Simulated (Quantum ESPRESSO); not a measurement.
# GaN (F-43m): converging a phonon run, part 2 of 4

Which settings are enough for the phonons of GaN (F-43m)?

Quantum ESPRESSO 7.5; DFT LDA, scalar-relativistic, plane waves, PseudoDojo norm-conserving pseudopotentials.

So far. Step 2 (A first look): A gap of 1.8 eV opens on this mesh, so the crystal is taken as an insulator; the start stands at -6.9 GPa. Step 4 (Self-consistent run for the response): The cell stands at 0.031 GPa, close enough for phonons. The relaxed cell has a = 4.453 Å (conventional setting).

### 5. Zone-centre response

At q = 0 one unit cell holds all displacements; symmetry groups them into irreducible representations that are solved one by one. The response to a field gives ε∞ and the Born charges, which polar modes need.

File ph.in:

```
phonons
 &inputph
    prefix='x',
    outdir='./tmp',
    fildyn='g.dyn',
    tr2_ph=1.0d-18,
    epsil=.true.,
 /
0.000000000000 0.000000000000 0.000000000000
```

Run with:

```
$ OMP_NUM_THREADS=1 mpirun -n 4 ph.x -nk 4 -in ph.in > ph.out
```

What it wrote:

```text
[banners, grids, parts of the stress and lines that vanish by symmetry left out]
[banner, memory and clock lines left out]
Program PHONON v.7.5

     ./tmp/x.save/

     IMPORTANT: XC functional enforced from input :
     Exchange-correlation= PW
                           (   1   4   0   0   0   0   0)
     Any further DFT definition will be discarded
     Please, verify this is what you really want

     G-vector sticks info

     Reading collected, re-writing distributed wavefunctions in ./tmp/

     Number and degeneracy of irreps per q-point
       N         xq(1)         xq(2)         xq(3)   N irreps
       1   0.000000000   0.000000000   0.000000000       2
        3   3

     Calculation of q =    0.0000000   0.0000000   0.0000000

     phonons

     bravais-lattice index     =            2
     lattice parameter (alat)  =       8.4146  a.u.
     unit-cell volume          =     148.9510 (a.u.)^3
     number of atoms/cell      =            2
     number of atomic types    =            2
     kinetic-energy cut-off    =      92.0000  Ry
     charge density cut-off    =     368.0000  Ry
     convergence threshold     =      1.0E-18
     beta                      =       0.7000
     number of iterations used =            4
     Exchange-correlation= PW
                           (   1   4   0   0   0   0   0)

     celldm(1)=    8.41462  celldm(2)=    0.00000  celldm(3)=    0.00000
     celldm(4)=    0.00000  celldm(5)=    0.00000  celldm(6)=    0.00000

     crystal axes: (cart. coord. in units of alat)
               a(1) = ( -0.5000  0.0000  0.5000 )
               a(2) = (  0.0000  0.5000  0.5000 )
               a(3) = ( -0.5000  0.5000  0.0000 )

     reciprocal axes: (cart. coord. in units 2 pi/alat)
               b(1) = ( -1.0000 -1.0000  1.0000 )
               b(2) = (  1.0000  1.0000  1.0000 )
               b(3) = ( -1.0000  1.0000 -1.0000 )

     Atoms inside the unit cell:

     Cartesian axes

     site n.  atom      mass           positions (alat units)
        1  Ga     69.7230   tau(    1) = (    0.00000    0.00000    0.00000  )
        2  N      14.0070   tau(    2) = (   -0.75000    0.75000    0.75000  )

     Computing dynamical matrix for
                    q = (   0.0000000   0.0000000   0.0000000 )

     25 Sym.Ops. (with q -> -q+G )

     G cutoff =  660.0200  (  17933 G-vectors)     FFT grid: ( 40, 40, 40)
     number of k points=    72
                       cart. coord. in units 2pi/alat
        k(    1) = (   0.0000000   0.0000000   0.0000000), wk =   0.0011574
        k(    2) = (  -0.0833333   0.0833333  -0.0833333), wk =   0.0092593
        k(    3) = (  -0.1666667   0.1666667  -0.1666667), wk =   0.0092593
        [... further k-points left out ...]

     PseudoPot. # 1 for Ga read from file:
     ./pseudo/Ga.upf
     Pseudo is Norm-conserving + core correction, Zval = 13.0
     Using radial grid of 1858 points,  6 beta functions with:
                l(1) =   0
                l(2) =   0
                l(3) =   1
                l(4) =   1
                l(5) =   2
                l(6) =   2

     PseudoPot. # 2 for N  read from file:
     ./pseudo/N.upf
     Pseudo is Norm-conserving + core correction, Zval =  5.0
     Using radial grid of 1058 points,  4 beta functions with:
                l(1) =   0
                l(2) =   0
                l(3) =   1
                l(4) =   1

     Mode symmetry, T_d (-43m)  point group:

     Electric field:
     Dielectric constant
     Born effective charges as d Force / d E

     Atomic displacements:
     There are    2 irreducible representations

     Representation     1      3 modes -  To be done

     Representation     2      3 modes -  To be done

     Alpha used in Ewald sum =   2.8000

     Electric Fields Calculation

      iter #   1   av.it.:   8.0
      thresh= 1.000E-02 alpha_mix =  0.700 |ddv_scf|^2 =  1.914E-08

      iter #   2   av.it.:  16.7
      thresh= 1.384E-05 alpha_mix =  0.700 |ddv_scf|^2 =  1.236E-09

      iter #   3   av.it.:  16.6
      thresh= 3.516E-06 alpha_mix =  0.700 |ddv_scf|^2 =  7.569E-11

      iter #   4   av.it.:  16.6
      thresh= 8.700E-07 alpha_mix =  0.700 |ddv_scf|^2 =  7.529E-13

      iter #   5   av.it.:  15.8
      thresh= 8.677E-08 alpha_mix =  0.700 |ddv_scf|^2 =  3.144E-14

      iter #   6   av.it.:  15.6
      thresh= 1.773E-08 alpha_mix =  0.700 |ddv_scf|^2 =  2.419E-16

      iter #   7   av.it.:  16.1
      thresh= 1.555E-09 alpha_mix =  0.700 |ddv_scf|^2 =  7.189E-18

      iter #   8   av.it.:  16.6
      thresh= 2.681E-10 alpha_mix =  0.700 |ddv_scf|^2 =  2.604E-20

     End of electric fields calculation

          Dielectric constant in cartesian axis

          (       5.764066930       0.000000000       0.000000000 )
          (       0.000000000       5.764066930      -0.000000000 )
          (       0.000000000      -0.000000000       5.764066930 )

          Effective charges (d Force / dE) in cartesian axis without acoustic sum rule applied (asr)

           atom    1  Ga    Mean Z*:        2.64527
      Ex  (        2.64527        0.00000        0.00000 )
      Ey  (        0.00000        2.64527        0.00000 )
      Ez  (       -0.00000        0.00000        2.64527 )
           atom    2  N     Mean Z*:       -2.64579
      Ex  (       -2.64579       -0.00000       -0.00000 )
      Ey  (       -0.00000       -2.64579        0.00000 )
      Ez  (       -0.00000        0.00000       -2.64579 )

          Effective charges Sum: Mean:       -0.00052
             -0.00052        0.00000       -0.00000
              0.00000       -0.00052        0.00000
              0.00000        0.00000       -0.00052

          Effective charges (d Force / dE) in cartesian axis with asr applied:
           atom    1  Ga    Mean Z*:        2.64553
      E*x (        2.64553        0.00000        0.00000 )
      E*y (        0.00000        2.64553        0.00000 )
      E*z (        0.00000        0.00000        2.64553 )
           atom    2  N     Mean Z*:       -2.64553
      E*x (       -2.64553       -0.00000       -0.00000 )
      E*y (       -0.00000       -2.64553       -0.00000 )
      E*z (       -0.00000       -0.00000       -2.64553 )

     Representation #   1 modes #   1   2   3

     Self-consistent Calculation

      iter #   1   av.it.:   8.9
      thresh= 1.000E-02 alpha_mix =  0.700 |ddv_scf|^2 =  3.922E-07

      iter #   2   av.it.:  16.0
      thresh= 6.263E-05 alpha_mix =  0.700 |ddv_scf|^2 =  7.717E-09

      iter #   3   av.it.:  16.6
      thresh= 8.785E-06 alpha_mix =  0.700 |ddv_scf|^2 =  2.233E-10

      iter #   4   av.it.:  16.5
      thresh= 1.494E-06 alpha_mix =  0.700 |ddv_scf|^2 =  1.162E-11

      iter #   5   av.it.:  16.2
      thresh= 3.408E-07 alpha_mix =  0.700 |ddv_scf|^2 =  1.033E-13

      iter #   6   av.it.:  16.0
      thresh= 3.214E-08 alpha_mix =  0.700 |ddv_scf|^2 =  4.299E-16

[...]
End of self-consistent calculation

     Convergence has been achieved

     Representation #   2 modes #   4   5   6

     Self-consistent Calculation

[...]
iter #   2   av.it.:  17.1
      thresh= 2.239E-04 alpha_mix =  0.700 |ddv_scf|^2 =  6.987E-07

      iter #   3   av.it.:  16.7
      thresh= 8.359E-05 alpha_mix =  0.700 |ddv_scf|^2 =  2.235E-09

      iter #   4   av.it.:  16.8
      thresh= 4.728E-06 alpha_mix =  0.700 |ddv_scf|^2 =  1.442E-11

      iter #   5   av.it.:  16.1
      thresh= 3.798E-07 alpha_mix =  0.700 |ddv_scf|^2 =  4.435E-14

      iter #   6   av.it.:  16.2
      thresh= 2.106E-08 alpha_mix =  0.700 |ddv_scf|^2 =  7.463E-16

      iter #   7   av.it.:  16.1
      thresh= 2.732E-09 alpha_mix =  0.700 |ddv_scf|^2 =  6.821E-18

      iter #   8   av.it.:  16.1
      thresh= 2.612E-10 alpha_mix =  0.700 |ddv_scf|^2 =  1.922E-19

     End of self-consistent calculation

     Convergence has been achieved

     Number of q in the star =    1
     List of q in the star:
          1   0.000000000   0.000000000   0.000000000

          Dielectric constant in cartesian axis

          (       5.764066930       0.000000000       0.000000000 )
          (       0.000000000       5.764066930      -0.000000000 )
          (       0.000000000      -0.000000000       5.764066930 )

          Effective charges (d Force / dE) in cartesian axis without acoustic sum rule applied (asr)

           atom    1  Ga    Mean Z*:        2.64527
      Ex  (        2.64527        0.00000        0.00000 )
      Ey  (        0.00000        2.64527        0.00000 )
      Ez  (       -0.00000        0.00000        2.64527 )
           atom    2  N     Mean Z*:       -2.64579
      Ex  (       -2.64579       -0.00000       -0.00000 )
      Ey  (       -0.00000       -2.64579        0.00000 )
      Ez  (       -0.00000        0.00000       -2.64579 )

          Effective charges Sum: Mean:       -0.00052
             -0.00052        0.00000       -0.00000
              0.00000       -0.00052        0.00000
              0.00000        0.00000       -0.00052

          Effective charges (d Force / dE) in cartesian axis with asr applied:
           atom    1  Ga    Mean Z*:        2.64553
      E*x (        2.64553        0.00000        0.00000 )
      E*y (        0.00000        2.64553        0.00000 )
      E*z (        0.00000        0.00000        2.64553 )
           atom    2  N     Mean Z*:       -2.64553
      E*x (       -2.64553       -0.00000       -0.00000 )
      E*y (       -0.00000       -2.64553       -0.00000 )
      E*z (       -0.00000       -0.00000       -2.64553 )

     Diagonalizing the dynamical matrix

     q = (    0.000000000   0.000000000   0.000000000 )

 **************************************************************************
     freq (    1) =       0.042049 [THz] =       1.402592 [cm-1]
     freq (    2) =       0.042049 [THz] =       1.402592 [cm-1]
     freq (    3) =       0.042049 [THz] =       1.402592 [cm-1]
     freq (    4) =      16.606316 [THz] =     553.927065 [cm-1]
     freq (    5) =      16.606316 [THz] =     553.927065 [cm-1]
     freq (    6) =      16.606316 [THz] =     553.927065 [cm-1]
 **************************************************************************

     Mode symmetry, T_d (-43m)  point group:

     freq (   1-   3) =          1.4  [cm-1]   --> T_2  G_15 P_4   I+R
     freq (   4-   6) =        553.9  [cm-1]   --> T_2  G_15 P_4   I+R
```

Run time: 4.2 min. Hardware: 4 MPI ranks of Arm Neoverse V1, shared host; 17 min of CPU time.

This step gave:

```yaml
miss_of_the_charge_sum_rule: 5.20e-4 e
largest_acoustic_frequency_at_the_zone_centre_before_the_sum_rule: 1.4 cm⁻¹
highest_optical_zone_centre_mode_no_lo_to_term: 553.9 cm⁻¹
lowest_optical_zone_centre_mode: 553.9 cm⁻¹
mean_high_frequency_dielectric_constant: 5.764
largest_born_charge_in_size_third_of_the_trace: 2.646 e
```

Born charge (rows field, columns displacement), before the sum rule (e), principal values of the symmetric part by kind of site:

```
atom  atoms with these values    low  middle   high   mean
 Ga1                        1   2.65    2.65   2.65   2.65
  N2                        1  -2.65   -2.65  -2.65  -2.65
```

In full for N2:

```
-2.65  0.00  0.00
 0.00 -2.65  0.00
 0.00  0.00 -2.65
```

High-frequency dielectric tensor:

```
5.76 0.00 0.00
0.00 5.76 0.00
0.00 0.00 5.76
```

The acoustic modes at Γ come out as far as 1.4 cm⁻¹ from zero, where they should vanish, a small numerical error; the Born charges miss their sum rule by 5.2e-4 e, which is good.

### 6. Zone-centre analysis

A rigid shift of the crystal must cost nothing, but grids and finite bases break this; the acoustic sum rule is imposed before the matrix is diagonalised again. With Born charges the intensities follow, and the static dielectric tensor.

File dynmat.in:

```
 &input
    fildyn='g.dyn',
    asr='simple',
    fileig='dynmat.eig',
    lperm=.true.,
 /
```

Run with:

```
$ dynmat.x -in dynmat.in > dynmat.out
```

What it wrote:

```text
[banner, memory and clock lines left out]
Program DYNMAT v.7.5

     Reading Dynamical Matrix from file g.dyn
     ...Force constants read
     ...epsilon and Z* read
     A direction for q was not specified:TO-LO splitting will be absent

     Polarizability (A^3 units)
     multiply by 0.386395 for Clausius-Mossotti correction
         8.367871    0.000000    0.000000
         0.000000    8.367871   -0.000000
         0.000000   -0.000000    8.367871

     IR activities are in (D/A)^2/amu units

# mode   [cm-1]    [THz]      IR
    1     -0.00   -0.0000    0.0000
    2     -0.00   -0.0000    0.0000
    3      0.00    0.0000    0.0000
    4    553.92   16.6061   13.8438
    5    553.92   16.6061   13.8438
    6    553.92   16.6061   13.8438

Electronic dielectric permittivity tensor (relative, adimensional)
         5.764067    0.000000    0.000000
         0.000000    5.764067   -0.000000
         0.000000   -0.000000    5.764067

 ... with zone-center polar mode contributions
        10.123853    0.000000   -0.000000
         0.000000   10.123853    0.000000
        -0.000000    0.000000   10.123853
```

It took 0.46 s on 1 thread.

This step gave:

```
mean static dielectric constant : 10.12
```

Unit eigenvectors of the mass-weighted matrix after the sum rule; no LO-TO term. Modes at Γ, with each element's share of the kinetic energy:

```
mode  frequency (cm⁻¹)  symmetry  Ga %  N %
   1               0.0  acoustic    83   17
   2               0.0  acoustic    83   17
   3               0.0  acoustic    83   17
   4             553.9        T2    17   83
   5             553.9        T2    17   83
   6             553.9        T2    17   83
```

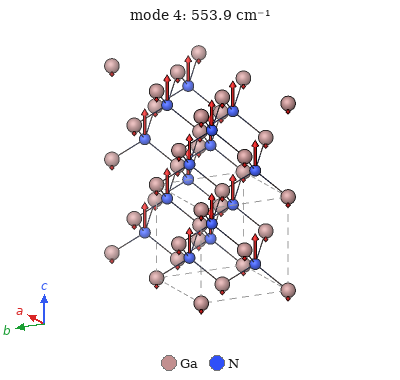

Displacement patterns of mode 4 at Γ; arrows are exaggerated. Bonds to atoms that aren't drawn are left out. 2×1×2 conventional cells are drawn. Some periodic images of atoms are drawn too.

Degenerate modes summed, no LO-TO term. Lines of the infrared spectrum (strongest = 100):

```
position (cm⁻¹)  lines merged  label  IR intensity, relative
            554             3     T2                     100
```

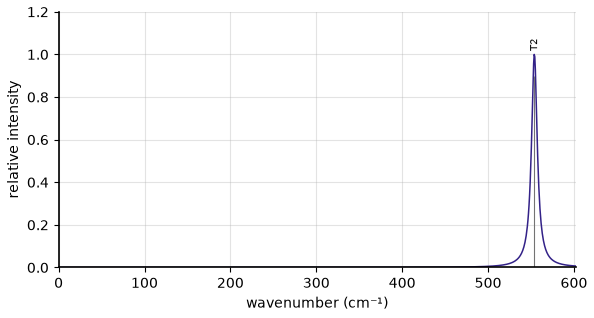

The infrared spectrum, broadened with Lorentzians of width 8 cm⁻¹; bars mark the lines.

Static dielectric tensor (ions relaxed, fixed cell):

```
10.12  0.00  0.00
 0.00 10.12  0.00
 0.00  0.00 10.12
```

The rule moves no optical mode by more than 0.1 cm⁻¹.

### 7. Modes along a direction of q (1 0 0)

A longitudinal polar mode sets up a macroscopic field that stiffens it; the term hangs on the direction from which q goes to zero.

File dynmat.in:

```
 &input
    fildyn='g.dyn',
    asr='simple',
    fileig='dynmat.eig',
    q(1)=1.0,
    q(2)=0.0,
    q(3)=0.0,
 /
```

Run with:

```
$ dynmat.x -in dynmat.in > dynmat.out
```

What it wrote:

```text
[banner, memory and clock lines left out]
Program DYNMAT v.7.5

     Reading Dynamical Matrix from file g.dyn
     ...Force constants read
     ...epsilon and Z* read

     Polarizability (A^3 units)
     multiply by 0.386395 for Clausius-Mossotti correction
         8.367871    0.000000    0.000000
         0.000000    8.367871   -0.000000
         0.000000   -0.000000    8.367871

     IR activities are in (D/A)^2/amu units

# mode   [cm-1]    [THz]      IR
    1     -0.00   -0.0000    0.0000
    2     -0.00   -0.0000    0.0000
    3      0.00    0.0000    0.0000
    4    553.92   16.6061   13.8438
    5    553.92   16.6061   13.8438
    6    734.10   22.0078   13.8438
```

Run time: 0.45 s. Hardware: 1 thread.

This step gave:

- highest mode moved by the LO-TO term: 734.1 cm⁻¹

Zone-centre frequencies as printed; negative means imaginary. Modes:

```
mode  frequency (cm⁻¹)
   1                 0
   2                 0
   3                 0
   4             553.9
   5             553.9
   6             734.1
```

The field moves one mode, from 554 to 734 cm⁻¹; the others stay.

### 8. Ground state, k mesh 4×4×4

The response is a sum over the zone, so the k mesh is scanned at a fixed cell.

File scf.in:

```
 &control
    calculation='scf',
    prefix='x',
    outdir='./tmp',
    pseudo_dir='./pseudo',
    tprnfor=.true.,
    tstress=.true.,
 /
 &system
    ibrav=2,
    celldm(1)=8.41462023,
    nat=2,
    ntyp=2,
    ecutwfc=92.0,
    occupations='fixed',
    nbnd=11,
 /
 &electrons
    conv_thr=1.0d-12,
    mixing_beta=0.7,
    electron_maxstep=100,
 /
ATOMIC_SPECIES
 Ga     69.7230  Ga.upf
 N      14.0070  N.upf
ATOMIC_POSITIONS crystal
 Ga     0.000000000   0.000000000   0.000000000
 N      0.750000000   0.750000000   0.750000000
K_POINTS automatic
 4 4 4 0 0 0
```

Run with:

```
$ OMP_NUM_THREADS=1 mpirun -n 4 pw.x -nk 4 -in scf.in > scf.out
```

What it wrote:

```text
[banners, grids, parts of the stress and lines that vanish by symmetry left out]
[banner, memory and clock lines left out]
Program PWSCF v.7.5

[...]
kinetic-energy cutoff     =      92.0000  Ry
     charge density cutoff     =     368.0000  Ry
     scf convergence threshold =      1.0E-12
[...]
Exchange-correlation= SLA  PW   NOGX NOGC
                           (   1   4   0   0   0   0   0)
[...]
24 Sym. Ops. (no inversion) found
[...]
number of k points=     8
[...]
End of self-consistent calculation
[...]
highest occupied, lowest unoccupied level (ev):    10.8635   12.8505
!    total energy              =    -173.54475739 Ry
[...]
convergence has been achieved in  16 iterations
[...]
atom    1 type  1   force =     0.00000000    0.00000000   -0.00000000
     atom    2 type  2   force =     0.00000000    0.00000000    0.00000000
     Total force =     0.000000     Total SCF correction =     0.000000
[...]
total   stress  (Ry/bohr**3)                   (kbar)     P=       -0.32
[...]
XML data file, charge density, pseudopotentials, collected wavefunctions
```

The job ended after 2.4 s (4 MPI ranks; 9.4 s of CPU time).

### 9. Linear response at Γ, k mesh 4×4×4

It starts from a fresh copy of the ground state of step 8.

Edit ph.in of step 5 so:

```diff
@@ -4,3 +4,3 @@
     outdir='./tmp',
-    fildyn='g.dyn',
+    fildyn='s.dyn',
     tr2_ph=1.0d-18,
```

Run with:

```
$ OMP_NUM_THREADS=1 mpirun -n 4 ph.x -nk 4 -in ph.in > ph.out
```

What it wrote:

```text
[banners, grids, parts of the stress and lines that vanish by symmetry left out]
[banner, memory and clock lines left out]
Program PHONON v.7.5

[...]
Exchange-correlation= PW
                           (   1   4   0   0   0   0   0)
[...]
kinetic-energy cut-off    =      92.0000  Ry
     charge density cut-off    =     368.0000  Ry
     convergence threshold     =      1.0E-18
[...]
Exchange-correlation= PW
                           (   1   4   0   0   0   0   0)
[...]
q = (   0.0000000   0.0000000   0.0000000 )
     25 Sym.Ops. (with q -> -q+G )
     G cutoff =  660.0200  (  17933 G-vectors)     FFT grid: ( 40, 40, 40)
     number of k points=     8
[...]
Mode symmetry, T_d (-43m)  point group:
[...]
Dielectric constant
[...]
End of electric fields calculation
          Dielectric constant in cartesian axis
          (       8.406744243      -0.000000000       0.000000000 )
[...]
Ey  (        0.00000        2.61866       -0.00000 )
      Ez  (        0.00000        0.00000        2.61866 )
           atom    2  N     Mean Z*:       -3.15560
      Ex  (       -3.15560       -0.00000       -0.00000 )
      Ey  (       -0.00000       -3.15560       -0.00000 )
      Ez  (       -0.00000       -0.00000       -3.15560 )
          Effective charges Sum: Mean:       -0.53694
[...]
Effective charges (d Force / dE) in cartesian axis with asr applied:
           atom    1  Ga    Mean Z*:        2.88713
[...]
atom    2  N     Mean Z*:       -2.88713
[...]
q = (    0.000000000   0.000000000   0.000000000 )
[...]
freq (    1) =       0.089783 [THz] =       2.994845 [cm-1]
     freq (    2) =       0.089783 [THz] =       2.994845 [cm-1]
     freq (    3) =       0.089783 [THz] =       2.994845 [cm-1]
     freq (    4) =      16.614573 [THz] =     554.202509 [cm-1]
     freq (    5) =      16.614573 [THz] =     554.202509 [cm-1]
     freq (    6) =      16.614573 [THz] =     554.202509 [cm-1]
[...]
Mode symmetry, T_d (-43m)  point group:
     freq (   1-   3) =          3.0  [cm-1]   --> T_2  G_15 P_4   I+R
     freq (   4-   6) =        554.2  [cm-1]   --> T_2  G_15 P_4   I+R
```

Wall time 30 s (4 MPI ranks); 2 min of CPU time.

### 10. Ground state, k mesh 6×6×6

Edit scf.in of step 8 so:

```diff
@@ -29,2 +29,2 @@
 K_POINTS automatic
- 4 4 4 0 0 0
+ 6 6 6 0 0 0
```

Run with:

```
$ OMP_NUM_THREADS=1 mpirun -n 4 pw.x -nk 4 -in scf.in > scf.out
```

What it wrote:

```text
[banners, grids, parts of the stress and lines that vanish by symmetry left out]
[banner, memory and clock lines left out]
Program PWSCF v.7.5

[...]
kinetic-energy cutoff     =      92.0000  Ry
     charge density cutoff     =     368.0000  Ry
     scf convergence threshold =      1.0E-12
[...]
Exchange-correlation= SLA  PW   NOGX NOGC
                           (   1   4   0   0   0   0   0)
[...]
24 Sym. Ops. (no inversion) found
[...]
number of k points=    16
[...]
End of self-consistent calculation
[...]
highest occupied, lowest unoccupied level (ev):    10.8218   12.8297
!    total energy              =    -173.54915965 Ry
[...]
convergence has been achieved in  17 iterations
[...]
atom    1 type  1   force =     0.00000000    0.00000000    0.00000000
     atom    2 type  2   force =     0.00000000    0.00000000    0.00000000
     Total force =     0.000000     Total SCF correction =     0.000000
[...]
total   stress  (Ry/bohr**3)                   (kbar)     P=       -0.09
[...]
XML data file, charge density, pseudopotentials, collected wavefunctions
```

Run time: 3.9 s. Hardware: 4 MPI ranks; 15 s of CPU time.

(Part 2 of 4 ends here.)

[Host names and launcher messages were left out of these logs when they were recorded.]

[Logs are printed without paths, hosts, clocks, repeated set-up lines and the standing remarks that a program may print on its own settings, such as how far it seeks lower states.]

[Hosts, paths, dates, database ids (printed as entryN), source tags and the programs' standing remarks are cut or masked in the printed files.]
